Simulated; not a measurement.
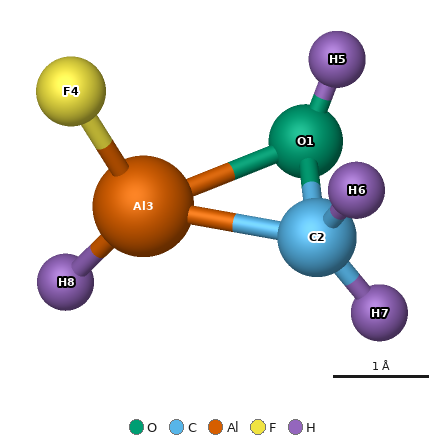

*The structure as given in the input (ball-and-stick view, seen at a tilt; atoms are numbered from 1 in the order of the input). Sticks mark near contacts.*

CH₄AlFO: molecular dynamics (part 1 of 2)

- system: CH₄AlFO
- method: RKS PBE/6-31G*

The geometry comes from this level: PBE0-D4/def2-TZVP. Figures and captions count atoms from 1; the log counts them from 0 in places.

Input
```yaml
crystal:
  periodic: [false, false, false]
  atoms:
    - {symbol: O, position_ang: [0.048241, 0.817934, -0.708873]}
    - {symbol: C, position_ang: [0.409587, 0.489918, 0.739793]}
    - {symbol: Al, position_ang: [-0.031385, -1.077198, -0.299857]}
    - {symbol: F, position_ang: [-1.631275, -1.520428, -0.240923]}
    - {symbol: H, position_ang: [-0.740781, 1.365520, -0.757323]}
    - {symbol: H, position_ang: [-0.330749, 0.935394, 1.401962]}
    - {symbol: H, position_ang: [1.396891, 0.905782, 0.921535]}
    - {symbol: H, position_ang: [0.971570, -1.974024, -1.112114]}
basis:
  gaussian: {orbitals: "6-31G*"}
hamiltonian: {xc: {name: PBE}}
md: {timestep: 2 fs, n_steps: 50, ensemble: nvt_nose_hoover, temperature: 700, initial_velocities: maxwell_boltzmann, seed: 323}
```

Command:
```bash
dft run in.yaml --threads 2 --pin off --events-out ev --progress --plain --max-ram 4352MiB
```

Log
```
Functional definition: PBE
  name "PBE"
  cite "Perdew, Burke & Ernzerhof, Phys. Rev. Lett. 77, 3865 (1996) doi:10.1103/PhysRevLett.77.3865"
  parent pbe
  parameter kappa = 0.804
  parameter beta = 0.06672455060314922
  exchange = pbe_x(kappa = kappa, mu = beta*pi^2/3)
  correlation = pbe_c(beta = beta)
814 factors; their error is unknown
mean field evaluation 1: about -12446.6286 eV, gradient 6.0e1 eV
mean field evaluation 2: about -12430.7959 eV, gradient 1.1e2 eV
mean field evaluation 4: about -12453.5754 eV, gradient 6.5e0 eV
mean field evaluation 8: about -12453.6674 eV, gradient 1.3e-1 eV
mean field evaluation 16: about -12453.6272 eV, gradient 5.9e-5 eV
mean field -12453.62722773 eV, -457.6623592473 hartree, gradient 5.9e-5 eV, S^2 0.000000; 0 other end points of the search recorded, 0 dependent functions left out
the calculation of the forces begins
reference -12453.62727286 eV, -457.6623609057 hartree; 20, 20 occupied and 52, 52 virtual orbitals, 814 factors
md step     0: t =     0.00 fs  T =   700.0 K  F+E_penalty+E_count = -12453.62722773 eV  E_kin = 0.542892 eV  conserved = -12453.08433573 eV  (25 SCF iters)
these checks for a lower state are left out or cut short: starts, cluster_reference, orbital_swaps, neighbouring_geometries, increment
814 factors; their error is unknown
mean field -12453.46141342 eV, -457.6562656840 hartree, gradient 2.3e-5 eV, S^2 0.000000; 0 other end points of the search recorded, 0 dependent functions left out
the calculation of the forces begins
reference -12453.46145828 eV, -457.6562673323 hartree; 20, 20 occupied and 52, 52 virtual orbitals, 814 factors
md step     1: t =     2.00 fs  T =   538.5 K  F+E_penalty+E_count = -12453.46141342 eV  E_kin = 0.417661 eV  conserved = -12453.04376214 eV  (28 SCF iters)
[... from here on the SCF iterations and repeated set-up lines of each step are left out, up to the last step ...]
md step     2: t =     4.00 fs  T =   404.2 K  F+E_penalty+E_count = -12453.37481599 eV  E_kin = 0.313511 eV  conserved = -12453.06138578 eV  (28 SCF iters)
md step     3: t =     6.00 fs  T =   275.6 K  F+E_penalty+E_count = -12453.26903764 eV  E_kin = 0.213755 eV  conserved = -12453.05550118 eV  (27 SCF iters)
md step     4: t =     8.00 fs  T =   206.0 K  F+E_penalty+E_count = -12453.19725540 eV  E_kin = 0.159746 eV  conserved = -12453.03791394 eV  (28 SCF iters)
md step     5: t =    10.00 fs  T =   337.5 K  F+E_penalty+E_count = -12453.33733118 eV  E_kin = 0.261765 eV  conserved = -12453.07630557 eV  (28 SCF iters)
md step     6: t =    12.00 fs  T =   296.8 K  F+E_penalty+E_count = -12453.27658585 eV  E_kin = 0.230180 eV  conserved = -12453.04763502 eV  (28 SCF iters)
md step     7: t =    14.00 fs  T =   336.0 K  F+E_penalty+E_count = -12453.31666177 eV  E_kin = 0.260608 eV  conserved = -12453.05788734 eV  (28 SCF iters)
md step     8: t =    16.00 fs  T =   432.4 K  F+E_penalty+E_count = -12453.40233257 eV  E_kin = 0.335355 eV  conserved = -12453.06966921 eV  (28 SCF iters)
md step     9: t =    18.00 fs  T =   385.1 K  F+E_penalty+E_count = -12453.34129048 eV  E_kin = 0.298698 eV  conserved = -12453.04629870 eV  (29 SCF iters)
md step    10: t =    20.00 fs  T =   423.0 K  F+E_penalty+E_count = -12453.39321852 eV  E_kin = 0.328093 eV  conserved = -12453.06994946 eV  (29 SCF iters)
md step    11: t =    22.00 fs  T =   335.2 K  F+E_penalty+E_count = -12453.30501510 eV  E_kin = 0.259970 eV  conserved = -12453.05101707 eV  (29 SCF iters)
md step    12: t =    24.00 fs  T =   320.1 K  F+E_penalty+E_count = -12453.29902463 eV  E_kin = 0.248232 eV  conserved = -12453.05786608 eV  (27 SCF iters)
md step    13: t =    26.00 fs  T =   356.5 K  F+E_penalty+E_count = -12453.33589569 eV  E_kin = 0.276507 eV  conserved = -12453.06771917 eV  (28 SCF iters)
md step    14: t =    28.00 fs  T =   256.4 K  F+E_penalty+E_count = -12453.23600320 eV  E_kin = 0.198891 eV  conserved = -12453.04667861 eV  (28 SCF iters)
md step    15: t =    30.00 fs  T =   291.5 K  F+E_penalty+E_count = -12453.27445540 eV  E_kin = 0.226049 eV  conserved = -12453.05919315 eV  (28 SCF iters)
md step    16: t =    32.00 fs  T =   327.4 K  F+E_penalty+E_count = -12453.30379752 eV  E_kin = 0.253926 eV  conserved = -12453.06215640 eV  (27 SCF iters)
md step    17: t =    34.00 fs  T =   414.6 K  F+E_penalty+E_count = -12453.35824520 eV  E_kin = 0.321549 eV  conserved = -12453.05091000 eV  (26 SCF iters)
md step    18: t =    36.00 fs  T =   551.8 K  F+E_penalty+E_count = -12453.48775212 eV  E_kin = 0.427956 eV  conserved = -12453.07665540 eV  (28 SCF iters)
md step    19: t =    38.00 fs  T =   454.9 K  F+E_penalty+E_count = -12453.37021603 eV  E_kin = 0.352798 eV  conserved = -12453.03712438 eV  (28 SCF iters)
md step    20: t =    40.00 fs  T =   560.8 K  F+E_penalty+E_count = -12453.47876610 eV  E_kin = 0.434905 eV  conserved = -12453.06656199 eV  (28 SCF iters)
md step    21: t =    42.00 fs  T =   565.3 K  F+E_penalty+E_count = -12453.47747167 eV  E_kin = 0.438417 eV  conserved = -12453.06517041 eV  (28 SCF iters)
md step    22: t =    44.00 fs  T =   493.2 K  F+E_penalty+E_count = -12453.40933206 eV  E_kin = 0.382483 eV  conserved = -12453.05626350 eV  (28 SCF iters)
md step    23: t =    46.00 fs  T =   403.9 K  F+E_penalty+E_count = -12453.35120473 eV  E_kin = 0.313213 eV  conserved = -12453.07030240 eV  (28 SCF iters)
md step    24: t =    48.00 fs  T =   147.1 K  F+E_penalty+E_count = -12453.11201581 eV  E_kin = 0.114071 eV  conserved = -12453.03211432 eV  (28 SCF iters)
md step    25: t =    50.00 fs  T =   201.3 K  F+E_penalty+E_count = -12453.17346175 eV  E_kin = 0.156101 eV  conserved = -12453.05280502 eV  (28 SCF iters)
md step    26: t =    52.00 fs  T =   313.0 K  F+E_penalty+E_count = -12453.27619170 eV  E_kin = 0.242726 eV  conserved = -12453.07091689 eV  (28 SCF iters)
md step    27: t =    54.00 fs  T =   349.7 K  F+E_penalty+E_count = -12453.26551625 eV  E_kin = 0.271177 eV  conserved = -12453.03450680 eV  (28 SCF iters)
md step    28: t =    56.00 fs  T =   523.6 K  F+E_penalty+E_count = -12453.43417474 eV  E_kin = 0.406073 eV  conserved = -12453.07200839 eV  (28 SCF iters)
md step    29: t =    58.00 fs  T =   483.8 K  F+E_penalty+E_count = -12453.36515225 eV  E_kin = 0.375211 eV  conserved = -12453.03827650 eV  (28 SCF iters)
md step    30: t =    60.00 fs  T =   561.7 K  F+E_penalty+E_count = -12453.43937716 eV  E_kin = 0.435611 eV  conserved = -12453.05682546 eV  (28 SCF iters)
md step    31: t =    62.00 fs  T =   533.0 K  F+E_penalty+E_count = -12453.42775327 eV  E_kin = 0.413390 eV  conserved = -12453.07247498 eV  (29 SCF iters)
md step    32: t =    64.00 fs  T =   354.9 K  F+E_penalty+E_count = -12453.23222959 eV  E_kin = 0.275248 eV  conserved = -12453.01928933 eV  (28 SCF iters)
md step    33: t =    66.00 fs  T =   415.6 K  F+E_penalty+E_count = -12453.32380354 eV  E_kin = 0.322333 eV  conserved = -12453.06755653 eV  (28 SCF iters)
md step    34: t =    68.00 fs  T =   315.8 K  F+E_penalty+E_count = -12453.20451528 eV  E_kin = 0.244956 eV  conserved = -12453.02934799 eV  (27 SCF iters)
md step    35: t =    70.00 fs  T =   349.9 K  F+E_penalty+E_count = -12453.25079419 eV  E_kin = 0.271362 eV  conserved = -12453.05272483 eV  (28 SCF iters)
md step    36: t =    72.00 fs  T =   305.1 K  F+E_penalty+E_count = -12453.21620064 eV  E_kin = 0.236586 eV  conserved = -12453.05647605 eV  (26 SCF iters)
md step    37: t =    74.00 fs  T =   242.5 K  F+E_penalty+E_count = -12453.12109133 eV  E_kin = 0.188090 eV  conserved = -12453.01295671 eV  (28 SCF iters)
md step    38: t =    76.00 fs  T =   461.5 K  F+E_penalty+E_count = -12453.33656373 eV  E_kin = 0.357906 eV  conserved = -12453.06275120 eV  (28 SCF iters)
md step    39: t =    78.00 fs  T =   500.0 K  F+E_penalty+E_count = -12453.33296668 eV  E_kin = 0.387793 eV  conserved = -12453.03504609 eV  (28 SCF iters)
md step    40: t =    80.00 fs  T =   581.8 K  F+E_penalty+E_count = -12453.39831344 eV  E_kin = 0.451189 eV  conserved = -12453.04361563 eV  (28 SCF iters)
md step    41: t =    82.00 fs  T =   636.7 K  F+E_penalty+E_count = -12453.45350570 eV  E_kin = 0.493809 eV  conserved = -12453.06373012 eV  (27 SCF iters)
md step    42: t =    84.00 fs  T =   503.7 K  F+E_penalty+E_count = -12453.29000405 eV  E_kin = 0.390645 eV  conserved = -12453.01051212 eV  (27 SCF iters)
md step    43: t =    86.00 fs  T =   545.1 K  F+E_penalty+E_count = -12453.38458297 eV  E_kin = 0.422784 eV  conserved = -12453.07958820 eV  (28 SCF iters)
md step    44: t =    88.00 fs  T =   293.6 K  F+E_penalty+E_count = -12453.12907374 eV  E_kin = 0.227731 eV  conserved = -12453.02451351 eV  (27 SCF iters)
md step    45: t =    90.00 fs  T =   195.5 K  F+E_penalty+E_count = -12453.06107383 eV  E_kin = 0.151613 eV  conserved = -12453.03585106 eV  (28 SCF iters)
md step    46: t =    92.00 fs  T =   291.0 K  F+E_penalty+E_count = -12453.14604550 eV  E_kin = 0.225713 eV  conserved = -12453.05002904 eV  (27 SCF iters)
md step    47: t =    94.00 fs  T =   361.5 K  F+E_penalty+E_count = -12453.17023603 eV  E_kin = 0.280347 eV  conserved = -12453.02412843 eV  (27 SCF iters)
md step    48: t =    96.00 fs  T =   589.7 K  F+E_penalty+E_count = -12453.38874627 eV  E_kin = 0.457356 eV  conserved = -12453.07236049 eV  (28 SCF iters)
md step    49: t =    98.00 fs  T =   585.1 K  F+E_penalty+E_count = -12453.34145919 eV  E_kin = 0.453778 eV  conserved = -12453.03700491 eV  (28 SCF iters)
these checks for a lower state are left out or cut short: starts, cluster_reference, orbital_swaps, neighbouring_geometries, increment
814 factors; their error is unknown
mean field -12453.34056863 eV, -457.6518247198 hartree, gradient 2.3e-5 eV, S^2 0.000000; 0 other end points of the search recorded, 0 dependent functions left out
the calculation of the forces begins
reference -12453.34061369 eV, -457.6518263755 hartree; 20, 20 occupied and 52, 52 virtual orbitals, 814 factors
814 factors; their error is unknown
mean field evaluation 416: about -12453.3406 eV, gradient 3.6e-2 eV
mean field -12453.34056863 eV, -457.6518247198 hartree, gradient 2.2e-5 eV, S^2 0.000000; 1 other end points of the search recorded, 0 dependent functions left out
the calculation of the forces begins
reference -12453.34061369 eV, -457.6518263755 hartree; 20, 20 occupied and 52, 52 virtual orbitals, 814 factors
md step    50: t =   100.00 fs  T =   589.6 K  F+E_penalty+E_count = -12453.34056863 eV  E_kin = 0.457239 eV  conserved = -12453.04101790 eV  (25 SCF iters)
```

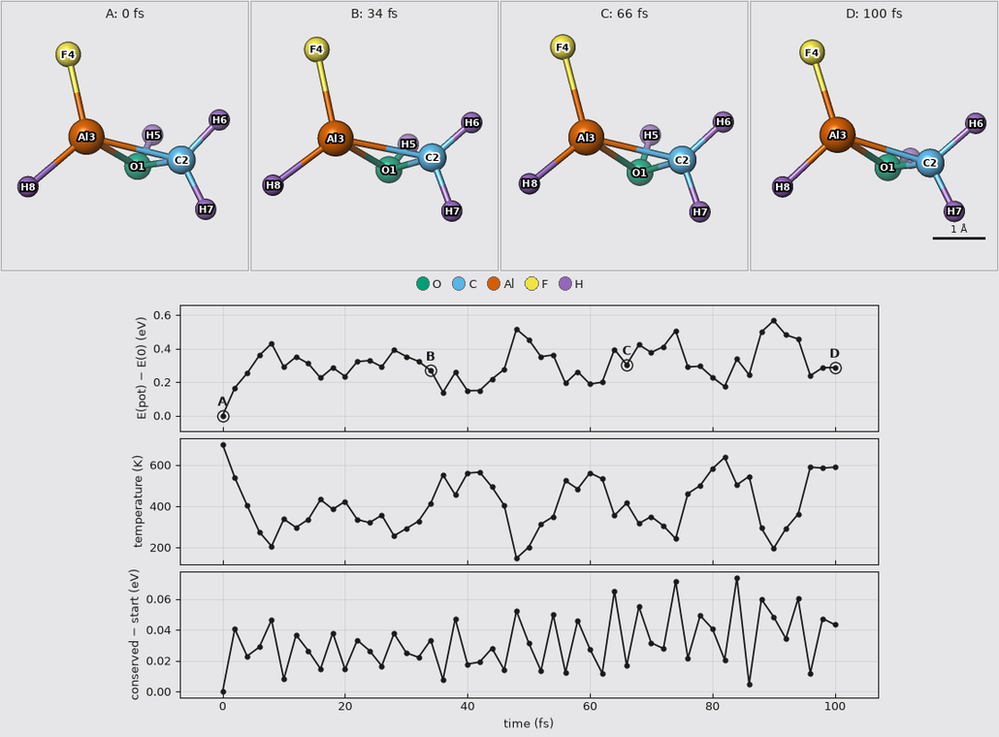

*Frames of the molecular dynamics (ball-and-stick, seen at a tilt) above the curves, on which the letters mark them.*

The trajectory kept here has 51 frames over 100 fs. The temperature starts at 700 K, ranges from 147 to 700 K and averages 426 K over the second half. The potential energy ends 0.287 eV above its first value. The conserved quantity stays within 0.074 eV. After an unweighted best fit of the last frame on the first, the root-mean-square displacement is 0.18 Å, and H5 has moved furthest (0.34 Å).

```
Total energy: -12453.34061369 eV, -457.6518263755 hartree
Atom 0 at     0.060262     0.851899    -0.706701 Å, force     0.485043    -0.435429    -0.055740 eV/Å
Atom 1 at     0.467239     0.514029     0.701511 Å, force    -1.797534     1.336801     2.086798 eV/Å
Atom 2 at    -0.058508    -1.064556    -0.258291 Å, force    -1.542965    -0.002465     0.099089 eV/Å
Atom 3 at    -1.663882    -1.615587    -0.273924 Å, force     0.473229     0.171849     0.227310 eV/Å
Atom 4 at    -0.367654     1.702520    -0.858718 Å, force    -0.411989     0.551067     0.114221 eV/Å
Atom 5 at    -0.231643     1.021724     1.515207 Å, force     0.875103    -0.908031    -1.603824 eV/Å
Atom 6 at     1.452064     0.895377     0.901652 Å, force     0.967794     0.148518    -0.052270 eV/Å
Atom 7 at     0.906973    -1.758203    -1.173029 Å, force     0.951319    -0.862310    -0.815584 eV/Å
Dipole moment:     0.154348     0.678718     0.186169 e Å
```

Trajectory as extended XYZ (Å, eV, eV/Å), 25 of the 51 frames kept, from step=0 to step=50
```
8
Properties=species:S:1:pos:R:3:forces:R:3 step=0 time_fs=0.0 energy=-12453.62723 temperature=700.0
O     0.0482    0.8179   -0.7089    0.7222   0.0017  -0.4859
C     0.4096    0.4899    0.7398    0.0679  -0.0944   0.2835
Al   -0.0314   -1.0772   -0.2999    0.2154  -0.3541   0.0680
F    -1.6313   -1.5204   -0.2409   -0.5638  -0.1999   0.0022
H    -0.7408    1.3655   -0.7573   -0.7393   0.4701  -0.0163
H    -0.3307    0.9354    1.4020   -0.2402   0.1718   0.2495
H     1.3969    0.9058    0.9215    0.3515   0.1589   0.0732
H     0.9716   -1.9740   -1.1121    0.1862  -0.1542  -0.1742
8
Properties=species:S:1:pos:R:3:forces:R:3 step=2 time_fs=4.0 energy=-12453.37482 temperature=404.2
O     0.0571    0.8086   -0.6985   -1.0812   1.4295  -0.4036
C     0.4165    0.5145    0.7265    1.7633   0.2629   1.1669
Al   -0.0625   -1.0916   -0.3034    3.4855  -0.0758  -0.4114
F    -1.6032   -1.5160   -0.2414   -2.5699  -0.7611   0.1179
H    -0.7042    1.4578   -0.7086    0.5945  -0.5844  -0.3038
H    -0.3350    0.8654    1.4385   -0.5300   0.2152  -0.0907
H     1.3794    1.0845    0.9965   -0.9586  -0.9876  -0.5237
H     1.0371   -2.0189   -1.1744   -0.7035   0.5011   0.4483
8
Properties=species:S:1:pos:R:3:forces:R:3 step=4 time_fs=8.0 energy=-12453.19725 temperature=206.0
O     0.0584    0.8107   -0.6920    0.2358   0.1789  -0.3675
C     0.4423    0.5394    0.7261   -2.6499  -1.1953   1.5487
Al   -0.0746   -1.1062   -0.3091    4.4039   0.9331  -0.1048
F    -1.5954   -1.5175   -0.2410   -3.4520  -0.9946   0.2106
H    -0.6174    1.4947   -0.7039   -0.7204   0.5677  -0.3803
H    -0.4221    0.8366    1.4705    1.0422  -0.3461  -1.3712
H     1.2595    1.1436    1.0068    1.6418   0.5777   0.1956
H     1.0055   -1.9954   -1.1757   -0.5014   0.2785   0.2689
8
Properties=species:S:1:pos:R:3:forces:R:3 step=6 time_fs=12.0 energy=-12453.27659 temperature=296.8
O     0.0592    0.8172   -0.6892   -0.5463   0.9683  -0.4384
C     0.4444    0.5530    0.7442    1.7888  -0.5700  -0.8914
Al   -0.0627   -1.1155   -0.3151    2.1463   1.8733   0.7738
F    -1.6145   -1.5269   -0.2389   -2.2441  -0.6459   0.2281
H    -0.5928    1.5710   -0.7547    0.3843  -0.6944  -0.1327
H    -0.3924    0.7706    1.3334   -1.6265   0.7119   1.3547
H     1.3074    1.2337    1.0232   -0.5539  -0.9754  -0.2501
H     0.9080   -1.9375   -1.1442    0.6514  -0.6678  -0.6439
```

The run behind this (8 atoms in its input) took 21 s of wall time on 2 threads of AMD EPYC 9B45. The host was shared, so the time is rough. The program was a development build.
